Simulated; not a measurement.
# Run report: CH$_{3}$AlO$_{2}$, molecular dynamics (part 1 of 3)

- system: CH$_{3}$AlO$_{2}$, SMILES O=[CH][AlH][OH]
- method: RKS r2SCAN/def2-SVP

The geometry comes from this level: PBE0-D4/def2-TZVP. Figures and captions count atoms from 1; the log counts them from 0 in places.

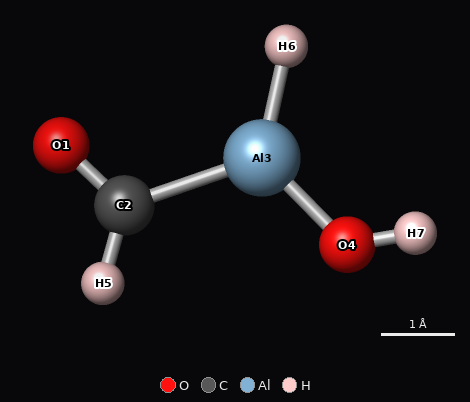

Fig. 1: The input geometry (ball-and-stick view, seen on its broad side; atoms are numbered from 1 in the order of the input). Sticks mark near contacts. Bond lengths as drawn: Al–C 2.01 Å, Al–H 1.58 Å, Al–O 1.69 Å, C–H 1.12 Å, C–O 1.21 Å and H–O 0.96 Å.

**Input**
```yaml
crystal:
  periodic: [false, false, false]
  atoms:
    - {symbol: O, position_ang: [-0.993689, -2.062159, 0.724639]}
    - {symbol: C, position_ang: [-0.719232, -1.270347, -0.150620]}
    - {symbol: Al, position_ang: [0.302772, 0.384443, 0.374320]}
    - {symbol: O, position_ang: [0.654111, 1.461199, -0.884039]}
    - {symbol: H, position_ang: [-1.047465, -1.501660, -1.194594]}
    - {symbol: H, position_ang: [0.735284, 0.635925, 1.872433]}
    - {symbol: H, position_ang: [1.129521, 2.284600, -0.787839]}
basis:
  gaussian: {orbitals: def2-SVP}
hamiltonian: {xc: {name: r2SCAN}}
md: {timestep: 0.5 fs, n_steps: 50, ensemble: nvt_nose_hoover, temperature: 500, initial_velocities: maxwell_boltzmann, seed: 219}
```

Launched with:
```bash
dft run in.yaml --threads 2 --pin off --events-out ev --progress --plain --max-ram 4352MiB
```

**Log**
```
Functional definition: r2SCAN
  name "r2SCAN"
  cite "Furness, Kaplan, Ning, Perdew & Sun, J. Phys. Chem. Lett. 11, 8208 (2020) doi:10.1021/acs.jpclett.0c02405"
  cite "Furness, Kaplan, Ning, Perdew & Sun, J. Phys. Chem. Lett. 11, 9248 (2020) doi:10.1021/acs.jpclett.0c03077"
  parent r2scan
  parameter k0 = 0.174
  parameter k1 = 0.065
  parameter a1 = 4.9479
  exchange = r2scan_x(k0 = k0, k1 = k1, a1 = a1)
  correlation = r2scan_c
811 factors; their error is unknown
mean field evaluation 1: about -11759.5172 eV, gradient 6.5e1 eV
mean field evaluation 2: about -11721.7093 eV, gradient 1.4e2 eV
mean field evaluation 4: about -11767.4283 eV, gradient 8.2e0 eV
mean field evaluation 8: about -11767.5993 eV, gradient 1.7e-1 eV
mean field evaluation 16: about -11767.5629 eV, gradient 1.2e-4 eV
mean field -11767.56291574 eV, -432.4499608129 hartree, gradient 2.5e-5 eV, S^2 0.000000; 0 other end points of the search recorded, 0 dependent functions left out
the calculation of the forces begins
reference -11767.56292639 eV, -432.4499612042 hartree; 19, 19 occupied and 56, 56 virtual orbitals, 811 factors
md step     0: t =     0.00 fs  T =   500.0 K  F+E_penalty+E_count = -11767.56291574 eV  E_kin = 0.323150 eV  conserved = -11767.23976574 eV  (28 SCF iters)
these checks for a lower state are left out or cut short: starts, cluster_reference, orbital_swaps, neighbouring_geometries, increment
811 factors; their error is unknown
mean field -11767.56065299 eV, -432.4498776583 hartree, gradient 2.1e-5 eV, S^2 0.000000; 0 other end points of the search recorded, 0 dependent functions left out
the calculation of the forces begins
reference -11767.56066366 eV, -432.4498780503 hartree; 19, 19 occupied and 56, 56 virtual orbitals, 811 factors
md step     1: t =     0.50 fs  T =   497.3 K  F+E_penalty+E_count = -11767.56065299 eV  E_kin = 0.321375 eV  conserved = -11767.23927839 eV  (31 SCF iters)
[... from here on the SCF iterations and repeated set-up lines of each step are left out, up to the last step ...]
md step     2: t =     1.00 fs  T =   451.0 K  F+E_penalty+E_count = -11767.52969304 eV  E_kin = 0.291450 eV  conserved = -11767.23824324 eV  (31 SCF iters)
md step     3: t =     1.50 fs  T =   383.6 K  F+E_penalty+E_count = -11767.48509320 eV  E_kin = 0.247901 eV  conserved = -11767.23719422 eV  (30 SCF iters)
md step     4: t =     2.00 fs  T =   319.5 K  F+E_penalty+E_count = -11767.44293329 eV  E_kin = 0.206511 eV  conserved = -11767.23642788 eV  (31 SCF iters)
md step     5: t =     2.50 fs  T =   277.3 K  F+E_penalty+E_count = -11767.41526235 eV  E_kin = 0.179206 eV  conserved = -11767.23606873 eV  (30 SCF iters)
md step     6: t =     3.00 fs  T =   265.6 K  F+E_penalty+E_count = -11767.40777779 eV  E_kin = 0.171641 eV  conserved = -11767.23615971 eV  (31 SCF iters)
md step     7: t =     3.50 fs  T =   282.1 K  F+E_penalty+E_count = -11767.41901168 eV  E_kin = 0.182353 eV  conserved = -11767.23669543 eV  (30 SCF iters)
md step     8: t =     4.00 fs  T =   314.1 K  F+E_penalty+E_count = -11767.44054839 eV  E_kin = 0.203023 eV  conserved = -11767.23758180 eV  (31 SCF iters)
md step     9: t =     4.50 fs  T =   341.0 K  F+E_penalty+E_count = -11767.45885775 eV  E_kin = 0.220399 eV  conserved = -11767.23854120 eV  (31 SCF iters)
md step    10: t =     5.00 fs  T =   342.1 K  F+E_penalty+E_count = -11767.46003224 eV  E_kin = 0.221093 eV  conserved = -11767.23905207 eV  (32 SCF iters)
md step    11: t =     5.50 fs  T =   308.6 K  F+E_penalty+E_count = -11767.43788593 eV  E_kin = 0.199479 eV  conserved = -11767.23855141 eV  (31 SCF iters)
md step    12: t =     6.00 fs  T =   255.2 K  F+E_penalty+E_count = -11767.40180330 eV  E_kin = 0.164922 eV  conserved = -11767.23705698 eV  (31 SCF iters)
md step    13: t =     6.50 fs  T =   216.3 K  F+E_penalty+E_count = -11767.37525705 eV  E_kin = 0.139803 eV  conserved = -11767.23565981 eV  (32 SCF iters)
md step    14: t =     7.00 fs  T =   222.4 K  F+E_penalty+E_count = -11767.37920661 eV  E_kin = 0.143721 eV  conserved = -11767.23572337 eV  (31 SCF iters)
md step    15: t =     7.50 fs  T =   271.9 K  F+E_penalty+E_count = -11767.41269741 eV  E_kin = 0.175722 eV  conserved = -11767.23725358 eV  (31 SCF iters)
md step    16: t =     8.00 fs  T =   331.5 K  F+E_penalty+E_count = -11767.45279386 eV  E_kin = 0.214260 eV  conserved = -11767.23886593 eV  (31 SCF iters)
md step    17: t =     8.50 fs  T =   364.0 K  F+E_penalty+E_count = -11767.47427523 eV  E_kin = 0.235256 eV  conserved = -11767.23941694 eV  (32 SCF iters)
md step    18: t =     9.00 fs  T =   353.6 K  F+E_penalty+E_count = -11767.46696481 eV  E_kin = 0.228562 eV  conserved = -11767.23887086 eV  (28 SCF iters)
md step    19: t =     9.50 fs  T =   309.8 K  F+E_penalty+E_count = -11767.43750504 eV  E_kin = 0.200218 eV  conserved = -11767.23782479 eV  (32 SCF iters)
md step    20: t =    10.00 fs  T =   255.0 K  F+E_penalty+E_count = -11767.40105926 eV  E_kin = 0.164808 eV  conserved = -11767.23685050 eV  (32 SCF iters)
md step    21: t =    10.50 fs  T =   211.8 K  F+E_penalty+E_count = -11767.37250086 eV  E_kin = 0.136906 eV  conserved = -11767.23624962 eV  (32 SCF iters)
md step    22: t =    11.00 fs  T =   194.8 K  F+E_penalty+E_count = -11767.36130799 eV  E_kin = 0.125912 eV  conserved = -11767.23610200 eV  (32 SCF iters)
md step    23: t =    11.50 fs  T =   207.8 K  F+E_penalty+E_count = -11767.36990976 eV  E_kin = 0.134293 eV  conserved = -11767.23637838 eV  (32 SCF iters)
md step    24: t =    12.00 fs  T =   244.1 K  F+E_penalty+E_count = -11767.39393574 eV  E_kin = 0.157749 eV  conserved = -11767.23701479 eV  (32 SCF iters)
md step    25: t =    12.50 fs  T =   288.3 K  F+E_penalty+E_count = -11767.42329528 eV  E_kin = 0.186299 eV  conserved = -11767.23790649 eV  (32 SCF iters)
md step    26: t =    13.00 fs  T =   319.3 K  F+E_penalty+E_count = -11767.44416807 eV  E_kin = 0.206354 eV  conserved = -11767.23882324 eV  (32 SCF iters)
md step    27: t =    13.50 fs  T =   317.0 K  F+E_penalty+E_count = -11767.44305719 eV  E_kin = 0.204854 eV  conserved = -11767.23931905 eV  (32 SCF iters)
md step    28: t =    14.00 fs  T =   272.7 K  F+E_penalty+E_count = -11767.41386327 eV  E_kin = 0.176235 eV  conserved = -11767.23884676 eV  (31 SCF iters)
md step    29: t =    14.50 fs  T =   200.7 K  F+E_penalty+E_count = -11767.36567912 eV  E_kin = 0.129695 eV  conserved = -11767.23728892 eV  (31 SCF iters)
md step    30: t =    15.00 fs  T =   137.9 K  F+E_penalty+E_count = -11767.32332456 eV  E_kin = 0.089136 eV  conserved = -11767.23555824 eV  (32 SCF iters)
md step    31: t =    15.50 fs  T =   122.8 K  F+E_penalty+E_count = -11767.31303537 eV  E_kin = 0.079335 eV  conserved = -11767.23512221 eV  (31 SCF iters)
md step    32: t =    16.00 fs  T =   164.7 K  F+E_penalty+E_count = -11767.34132618 eV  E_kin = 0.106432 eV  conserved = -11767.23637875 eV  (31 SCF iters)
md step    33: t =    16.50 fs  T =   236.5 K  F+E_penalty+E_count = -11767.38939192 eV  E_kin = 0.152821 eV  conserved = -11767.23814608 eV  (32 SCF iters)
md step    34: t =    17.00 fs  T =   297.7 K  F+E_penalty+E_count = -11767.42981551 eV  E_kin = 0.192408 eV  conserved = -11767.23910862 eV  (31 SCF iters)
md step    35: t =    17.50 fs  T =   323.4 K  F+E_penalty+E_count = -11767.44615979 eV  E_kin = 0.209038 eV  conserved = -11767.23897270 eV  (32 SCF iters)
md step    36: t =    18.00 fs  T =   313.1 K  F+E_penalty+E_count = -11767.43856785 eV  E_kin = 0.202375 eV  conserved = -11767.23820191 eV  (28 SCF iters)
md step    37: t =    18.50 fs  T =   282.4 K  F+E_penalty+E_count = -11767.41769581 eV  E_kin = 0.182515 eV  conserved = -11767.23734124 eV  (31 SCF iters)
md step    38: t =    19.00 fs  T =   250.8 K  F+E_penalty+E_count = -11767.39648017 eV  E_kin = 0.162069 eV  conserved = -11767.23671113 eV  (31 SCF iters)
md step    39: t =    19.50 fs  T =   233.3 K  F+E_penalty+E_count = -11767.38480731 eV  E_kin = 0.150811 eV  conserved = -11767.23642623 eV  (31 SCF iters)
md step    40: t =    20.00 fs  T =   237.3 K  F+E_penalty+E_count = -11767.38731177 eV  E_kin = 0.153374 eV  conserved = -11767.23649870 eV  (32 SCF iters)
md step    41: t =    20.50 fs  T =   261.1 K  F+E_penalty+E_count = -11767.40294723 eV  E_kin = 0.168746 eV  conserved = -11767.23690601 eV  (32 SCF iters)
md step    42: t =    21.00 fs  T =   294.9 K  F+E_penalty+E_count = -11767.42534753 eV  E_kin = 0.190624 eV  conserved = -11767.23759202 eV  (32 SCF iters)
md step    43: t =    21.50 fs  T =   322.8 K  F+E_penalty+E_count = -11767.44396260 eV  E_kin = 0.208620 eV  conserved = -11767.23839798 eV  (32 SCF iters)
md step    44: t =    22.00 fs  T =   326.9 K  F+E_penalty+E_count = -11767.44695130 eV  E_kin = 0.211245 eV  conserved = -11767.23896226 eV  (32 SCF iters)
md step    45: t =    22.50 fs  T =   296.7 K  F+E_penalty+E_count = -11767.42704805 eV  E_kin = 0.191745 eV  conserved = -11767.23875539 eV  (32 SCF iters)
md step    46: t =    23.00 fs  T =   240.5 K  F+E_penalty+E_count = -11767.38930045 eV  E_kin = 0.155421 eV  conserved = -11767.23750416 eV  (31 SCF iters)
md step    47: t =    23.50 fs  T =   188.7 K  F+E_penalty+E_count = -11767.35404572 eV  E_kin = 0.121950 eV  conserved = -11767.23586152 eV  (32 SCF iters)
md step    48: t =    24.00 fs  T =   177.7 K  F+E_penalty+E_count = -11767.34623623 eV  E_kin = 0.114866 eV  conserved = -11767.23526143 eV  (32 SCF iters)
md step    49: t =    24.50 fs  T =   220.1 K  F+E_penalty+E_count = -11767.37464276 eV  E_kin = 0.142278 eV  conserved = -11767.23639506 eV  (32 SCF iters)
these checks for a lower state are left out or cut short: starts, cluster_reference, orbital_swaps, neighbouring_geometries, increment
811 factors; their error is unknown
mean field -11767.42223451 eV, -432.4447908731 hartree, gradient 9.7e-6 eV, S^2 0.000000; 0 other end points of the search recorded, 0 dependent functions left out
the calculation of the forces begins
reference -11767.42224490 eV, -432.4447912547 hartree; 19, 19 occupied and 56, 56 virtual orbitals, 811 factors
811 factors; their error is unknown
mean field evaluation 416: about -11767.4564 eV, gradient 2.0e-1 eV
mean field -11767.42223451 eV, -432.4447908731 hartree, gradient 1.0e-5 eV, S^2 0.000000; 1 other end points of the search recorded, 0 dependent functions left out
the calculation of the forces begins
reference -11767.42224490 eV, -432.4447912547 hartree; 19, 19 occupied and 56, 56 virtual orbitals, 811 factors
md step    50: t =    25.00 fs  T =   291.2 K  F+E_penalty+E_count = -11767.42223451 eV  E_kin = 0.188179 eV  conserved = -11767.23827032 eV  (28 SCF iters)
```

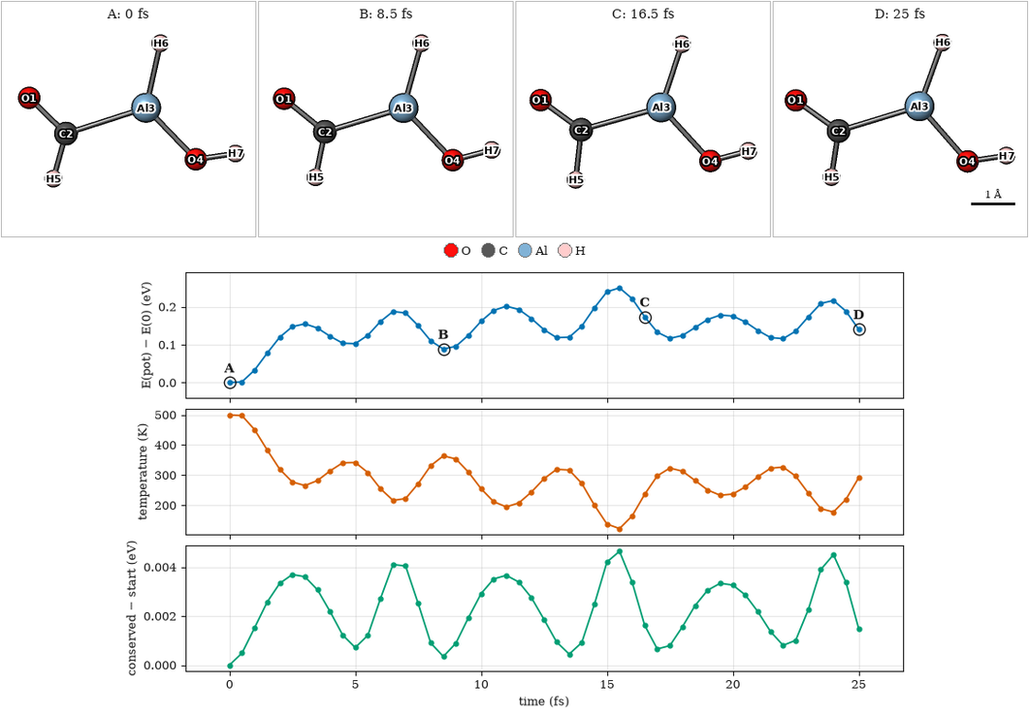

Fig. 2: Frames of the molecular dynamics (ball-and-stick, seen on its broad side) above the curves, on which the letters mark them. The trajectory kept here has 51 frames over 25 fs. The temperature starts at 500 K, ranges from 123 to 500 K and averages 255 K over the second half. The potential energy ends 0.141 eV above its first value. The conserved quantity stays within 0.0046 eV. After an unweighted best fit of the last frame on the first, the root-mean-square displacement is 0.12 Å, and O1 has moved furthest (0.20 Å).

```
Total energy: -11767.42224490 eV, -432.4447912547 hartree
Atom 0 at    -1.088083    -2.151553     0.680456 Å, force     1.057551     1.736589    -0.992738 eV/Å
Atom 1 at    -0.664054    -1.264511    -0.087666 Å, force    -1.134305    -1.614638     1.135220 eV/Å
Atom 2 at     0.352728     0.413413     0.404451 Å, force     0.090784     0.461874    -0.024719 eV/Å
Atom 3 at     0.626514     1.470353    -0.937531 Å, force    -1.047711    -2.557710     0.258091 eV/Å
Atom 4 at    -0.993471    -1.365881    -1.157270 Å, force     0.124758     0.061989    -0.332347 eV/Å
Atom 5 at     0.750991     0.903439     1.879712 Å, force    -0.041550    -0.189528    -0.209109 eV/Å
Atom 6 at     1.001391     2.309913    -0.838816 Å, force     0.950472     2.101423     0.165603 eV/Å
Dipole moment:     0.294963     0.502190    -0.125992 e Å
```

**Trajectory as extended XYZ (Å, eV, eV/Å), 51 frames, from step=0 to step=50**
```
7
Properties=species:S:1:pos:R:3:forces:R:3 step=0 time_fs=0.0 energy=-11767.56292 temperature=500.0
O    -0.9937   -2.0622    0.7246   -0.1467  -0.4445   0.5285
C    -0.7192   -1.2703   -0.1506    0.2421   0.4492  -0.0434
Al    0.3028    0.3844    0.3743   -0.1062  -0.2477   0.1576
O     0.6541    1.4612   -0.8840   -0.0482  -0.0158  -0.2018
H    -1.0475   -1.5017   -1.1946   -0.1206  -0.0593  -0.4581
H     0.7353    0.6359    1.8724    0.0126   0.0008   0.0634
H     1.1295    2.2846   -0.7878    0.1669   0.3173  -0.0462
7
Properties=species:S:1:pos:R:3:forces:R:3 step=1 time_fs=0.5 energy=-11767.56065 temperature=497.3
O    -0.9960   -2.0658    0.7246   -0.0473  -0.1482   0.2574
C    -0.7171   -1.2656   -0.1480    0.0330   0.0192  -0.1124
Al    0.3038    0.3844    0.3734   -0.0751  -0.2049   0.3489
O     0.6524    1.4596   -0.8849    0.5451   1.0293  -0.1433
H    -1.0430   -1.5020   -1.2041   -0.0241   0.0345  -0.1498
H     0.7336    0.6449    1.8794   -0.0128  -0.0230  -0.0422
H     1.1378    2.3028   -0.7783   -0.4188  -0.7069  -0.1587
7
Properties=species:S:1:pos:R:3:forces:R:3 step=2 time_fs=1.0 energy=-11767.52969 temperature=451.0
O    -0.9984   -2.0695    0.7245    0.0540   0.1502  -0.0110
C    -0.7150   -1.2608   -0.1454   -0.1717  -0.4111  -0.1722
Al    0.3049    0.3844    0.3726   -0.0438  -0.1574   0.5305
O     0.6508    1.4582   -0.8858    1.0037   1.8432  -0.0899
H    -1.0387   -1.5022   -1.2140    0.0652   0.1253   0.1471
H     0.7318    0.6539    1.8862   -0.0364  -0.0469  -0.1436
H     1.1450    2.3193   -0.7691   -0.8709  -1.5032  -0.2609
```

Run time: the run behind this (7 atoms in its input) took 93 s of wall time on 2 threads of Arm Neoverse V1. The host was shared, and the program was a development build.
